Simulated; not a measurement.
# Single-point calculation of TiAl

System: TiAl (P1, 4 atoms in the cell).
Method: DFT r2SCAN, scalar-relativistic, plane waves, PAW, no spin polarisation.

The structure derives from a Materials Project entry. It belongs to a series of runs on one base structure; here: all Al atoms moved 0.2 A in one direction. Figures and captions count atoms from 1; the log counts them from 0 in places.

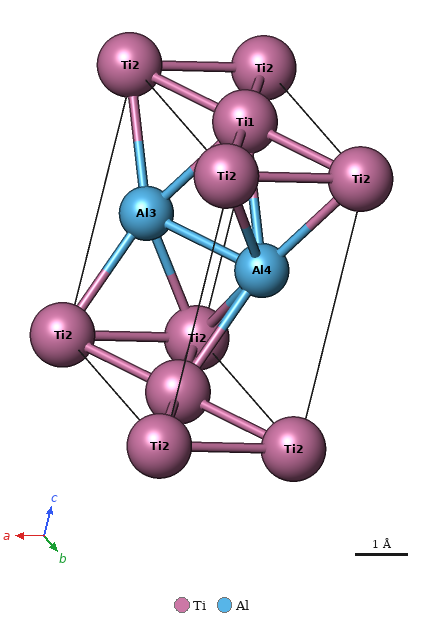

The structure (ball-and-stick view of the cell of the calculation, seen at an oblique angle; atoms are numbered from 1 in the order of the input). An atom can appear more than once, as a periodic image. Near neighbours in the periodic cell (some may lie outside the picture): Ti has 6 Al at 2.70 to 2.99 Å and 6 Ti at 2.87 Å; Al has 6 Al at 2.87 Å and 6 Ti at 2.70 to 2.99 Å.

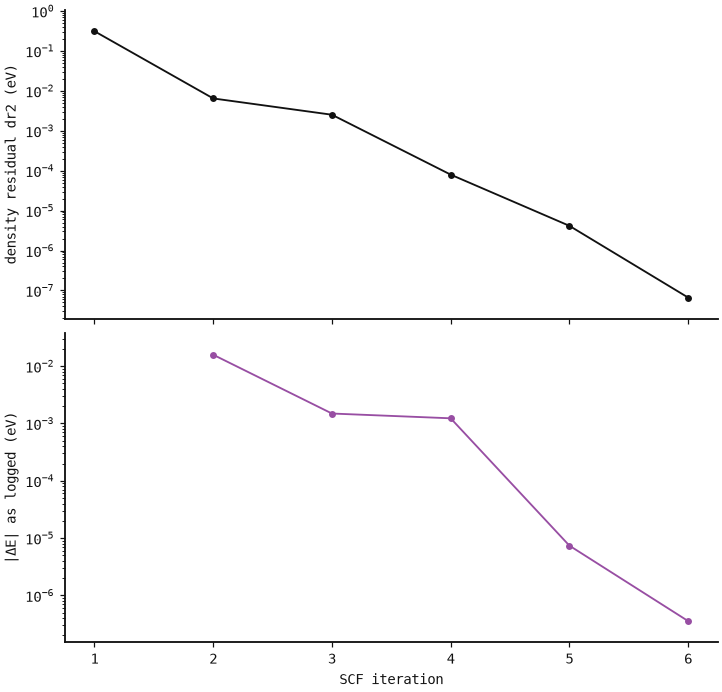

Convergence of the self-consistent field: density residual dr2 and size of the energy change against the SCF iteration. The residual falls at every step.

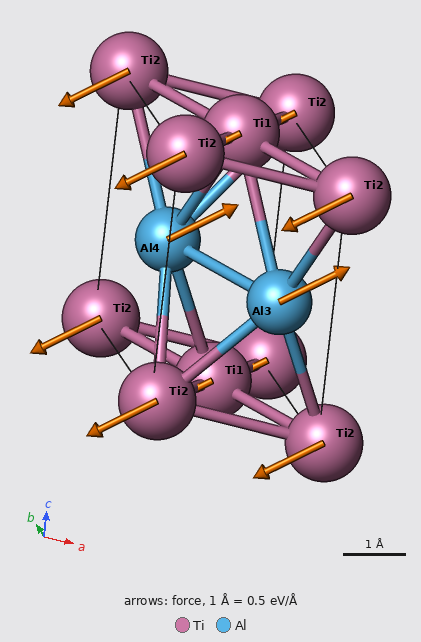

Forces on the atoms as orange arrows (ball-and-stick view of the cell of the calculation, seen slightly off an axis; atoms are numbered from 1 in the order of the input). The largest act on Ti1, Ti2 (0.66 eV/Å); Al3, Al4 (0.66 eV/Å). The geometry is not a stationary point of this energy.

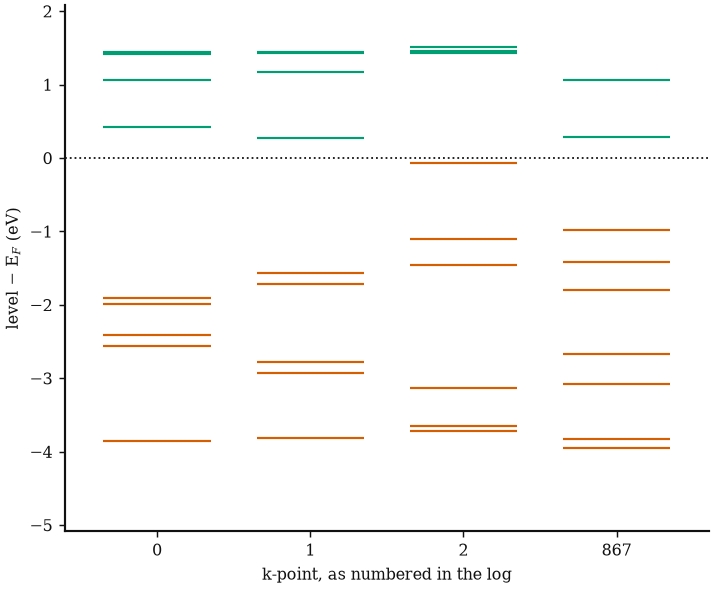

Kohn–Sham levels near the Fermi level (dotted) at the few k-points that the log prints; levels within 0.02 eV of each other stand side by side. The system is metallic on the full mesh.

These pictures come from the run below.

## The input
```yaml
crystal:
  lattice:
    - [-2.8685970539, 0.0, 0.0]
    - [0.0, 4.9685558438, 0.0]
    - [1.4342985269, -2.4842779219, -4.6338675676]
  atoms:
    - { symbol: Ti, position: [0.5362161715, 0.5006418802, 0.0062182365] }
    - { symbol: Ti, position: [0.0362161715, 0.0006418802, 0.0062182365] }
    - { symbol: Al, position: [0.7137838285, 0.0826914531, 0.4937817635] }
    - { symbol: Al, position: [0.2137838285, 0.5826914531, 0.4937817635] }
basis:
  ecutwfc: 500
kpoints:
  mp_grid: { grid: [12, 12, 12] }
hamiltonian:
  xc: r2scan
scf:
  occupations: { method: gaussian, width: 0.15 }
output:
  forces: true
  stress: true
  eigenvalues: true
```

Launch command:
```bash
dft run input.yaml --threads 2 --pin off --max-ram 5120MiB --backend cpu --events-out ev --progress --plain --runs-dir out
```

## Log
```
Engine: dft, aarch64-unknown-linux-gnu
Pseudopotentials: kind: paw
Pseudopotential: Ti, paw, valence charge 12, recommended cutoff 500 eV (meta_gga), Ti.paw
Pseudopotential: Al, paw, valence charge 3, recommended cutoff 500 eV (meta_gga), Al.paw
Functional definition: r2SCAN
  parameter k0 = 0.174
  parameter k1 = 0.065
  parameter a1 = 4.9479
  exchange = r2scan_x(k0 = k0, k1 = k1, a1 = a1)
  correlation = r2scan_c
Crystal: 4 atoms, lattice volume = 66.046 Å³
Basis set: ecut = 500 eV, 1673 PW (Γ), exchange–correlation on 96×160×160 points (64 copies of the dense FFT grid, shifted against one another)
Bands: 19, of which v1, the nominal top of the filled ones, is band 15 counted from 1 (14 counted from 0)
Symmetry: 2 space group operations
Space group: P1 (ITA 1), of the structure as read, at distance tolerance 4.0e-5 Å
k-points: 868 of 1728 (time reversal used)
Non-local potential: Ti, projectors of the file, l = 0: 3, l = 1: 2, l = 2: 3, l = 3: 1
Non-local potential: Al, projectors of the file, l = 0: 2, l = 1: 2, l = 2: 1
PAW form: soft (Blöchl's): semilocal exchange-correlation on the pseudo side does not see the compensation charge
PAW frozen core: Ti, regenerated for the run's functional (the file was generated under x = pbe(κ = 0.804, μ = 0.2195149727645171), c = pbe(β = 0.06672455060314922))
PAW frozen core: Al, regenerated for the run's functional (the file was generated under x = pbe(κ = 0.804, μ = 0.2195149727645171), c = pbe(β = 0.06672455060314922))
PAW one-centre angular grid: Ti, 590 points (default); XC on 160 Gauss nodes
PAW one-centre angular grid: Al, 302 points (default); XC on 160 Gauss nodes
Initial density: superposition of atomic densities (neutral atoms: chi_scale 0, normalization atom), corrected by the library's trained network
Initial wavefunctions: pseudopotential atomic-orbital guess
Functional: x = r2scan, c = r2scan; τ floored in thin density (d = 2e-4 eV/Å³)
SCF iter   1: F=—  HF=-6090.548920 eV  |F-HF|=—  |Δ(HF+E_count)|=         —  Δρ=1.79e-2  dr2=3.11e-1  dr2_τ=2.88e-2  ethr=1.77e-3  ⟨swp⟩=5.4  Hψ=80680  notcnv=0
preconditioner: auto → Kerker (q_TF=auto, 2.392 Å⁻¹)  [metal: Δε(μ)=0.001 eV  Ē_g=4.222 eV  σ=0.150 eV  W_gap=0.00  n_scr=10 (ndim 8)  ℏωp=17.1 eV  f_vac=0.000  D(μ)=4.69/eV (n_scr^D=46)]
SCF iter   2: F=—  HF=-6090.564727 eV  |F-HF|=—  |Δ(HF+E_count)|=   1.58e-2  Δρ=3.83e-3  dr2=6.45e-3  dr2_τ=3.77e-3  ethr=1.04e-3  ⟨swp⟩=3.1  Hψ=38787  notcnv=0
SCF iter   3: F=—  HF=-6090.566218 eV  |F-HF|=—  |Δ(HF+E_count)|=   1.49e-3  Δρ=2.34e-3  dr2=2.52e-3  dr2_τ=2.24e-4  ethr=2.15e-5  ⟨swp⟩=1.1  Hψ=16834  notcnv=0
SCF iter   4: F=—  HF=-6090.567443 eV  |F-HF|=—  |Δ(HF+E_count)|=   1.23e-3  Δρ=3.70e-4  dr2=7.97e-5  dr2_τ=3.22e-6  ethr=8.39e-6  ⟨swp⟩=3.0  Hψ=29009  notcnv=0
SCF iter   5: F=—  HF=-6090.567436 eV  |F-HF|=—  |Δ(HF+E_count)|=   7.39e-6  Δρ=8.01e-5  dr2=4.16e-6  dr2_τ=3.31e-7  ethr=2.66e-7  ⟨swp⟩=2.1  Hψ=22718  notcnv=0
SCF iter   6: F=-6090.567436 eV  HF=-6090.567436 eV  |F-HF|=1.72e-8  |Δ(HF+E_count)|=   3.57e-7  Δρ=1.17e-5  dr2=6.65e-8  dr2_τ=5.49e-9  ethr=3.33e-10  ⟨swp⟩=3.4  Hψ=71713  notcnv=0
the search or the solves at the SCF's close seem to have found levels that the self-consistency loop had missed (the run counts 2). By its estimate they hold under 1e-12 electrons; where the run keeps them, the occupations were computed again with them
SCF 1 converged in 6 iterations: F = -6090.567436 eV  dr2 = 6.65e-8
  greatest PAW one-centre occupation: 1.001 electrons in one spin orbital (limit 2), on the Ti atom at site 1 (counted from 0), in its partial waves of l = 1
SCF converged after 6 iterations
Free energy (F): -6090.567436 eV
Harris-Foulkes:  -6090.567436 eV  (|F-HF|=1.72e-8)
Internal energy: -6090.512477 eV  (E = F + TS)
E sigma→0 (E₀):  -6090.539956 eV
Entropy (-TS):   -0.054958 eV (-13.740 meV/atom)
Fermi energy:    10.523699 eV
--- Per-component energies (eV) ---
  E_band       = -364.658381
  E_kinetic    = 592.142274
  E_local      = -2289.486251  (includes V_loc(G=0)·N_el)
  E_nonlocal   = 34.453189
  E_hartree    = 986.760887
  E_xc         = -259.833072
  E_vxc        = -328.593198  (∫ρ·V_xc dr)
  E_paw        = -3060.061331  (= ΣΔE_a)
  E_vpaw       = -367.361380  (= ΣTr[D̂ρ^β])
  E_aug_tail   = 0.000179  (compensation charges beyond the density's cutoff)
  E_vtau       = 20.671174  (kinetic-family band-sum trace: ∫τ·v_τ [+ j·A + Jᵃ·Aᵃ] dr)
  E_ewald      = -2093.861222
  E_core_change = -0.627130  (= ΣΔE_core)
  E_smearing   = -0.054958  (= −TS)
  E_closure    = -0.000000  (closes the sum)
  Σ components = -6090.567436   (vs F -6090.567436, Δ=0.00e0)
--- Forces (eV/Å), atoms counted from 1 ---
  atom   1  Ti     0.44165659     0.15348970     0.46131933
  atom   2  Ti     0.44165659     0.15348970     0.46131933
  atom   3  Al    -0.44165732    -0.15349042    -0.46131373
  atom   4  Al    -0.44165732    -0.15349042    -0.46131373
  max |Σ_I F_I| component: 1.12e-5 eV/Å
--- Stress (GPa, compression-positive) ---
        0.413762       3.290306       0.506292
        3.290306      -0.128869       0.188103
        0.506292       0.188103       1.328041
  P = ⅓ Tr σ = 0.5376 GPa (5.376 kbar)
--- Band table (eV; the first three rows and the last of 868) ---
  k-point 0: bands = ["-48.3323", "-48.2327", "-23.7708", "-23.5973", "-23.5015", "-23.3058", "-23.1759", "-23.1643", "1.0428", "6.6745", "7.9690", "8.1141", "8.5345", "8.6186", "10.9430", "11.5818", "11.9457", "11.9685", "12.6512"]
  k-point 1: bands = ["-48.3323", "-48.2327", "-23.7708", "-23.5977", "-23.5013", "-23.3058", "-23.1759", "-23.1643", "1.0900", "6.7089", "7.5940", "7.7507", "8.8069", "8.9603", "10.7993", "11.6942", "11.9467", "11.9698", "12.6681"]
  k-point 2: bands = ["-48.3322", "-48.2327", "-23.7709", "-23.5987", "-23.5008", "-23.3058", "-23.1759", "-23.1642", "1.2273", "6.8064", "6.8721", "7.3958", "9.0707", "9.4177", "10.4489", "11.9495", "11.9736", "12.0324", "12.7125"]
  k-point 867: bands = ["-48.2329", "-48.2326", "-23.7734", "-23.7661", "-23.5005", "-23.4994", "-23.3125", "-23.3023", "6.5784", "6.6900", "7.4429", "7.8514", "8.7261", "9.1083", "9.5429", "10.8050", "11.5803", "12.6935", "12.8374"]
```

## Summary

- outcome: converged
- space group (tolerance 0.01 Å): P1 (1)
- electrons treated: 30
- free energy: −6090.5674 eV
- Fermi energy: 10.524 eV
- gap on the k-point mesh: none (metallic)
- pressure: 0.54 GPa
- largest force (length of the vector): 0.657 eV/Å
- hardware: 2 threads of Arm Neoverse V2, 24 GiB of memory available, shared host
- wall time: 2 min (CPU time 4 min)
- peak memory: 1.4 GiB
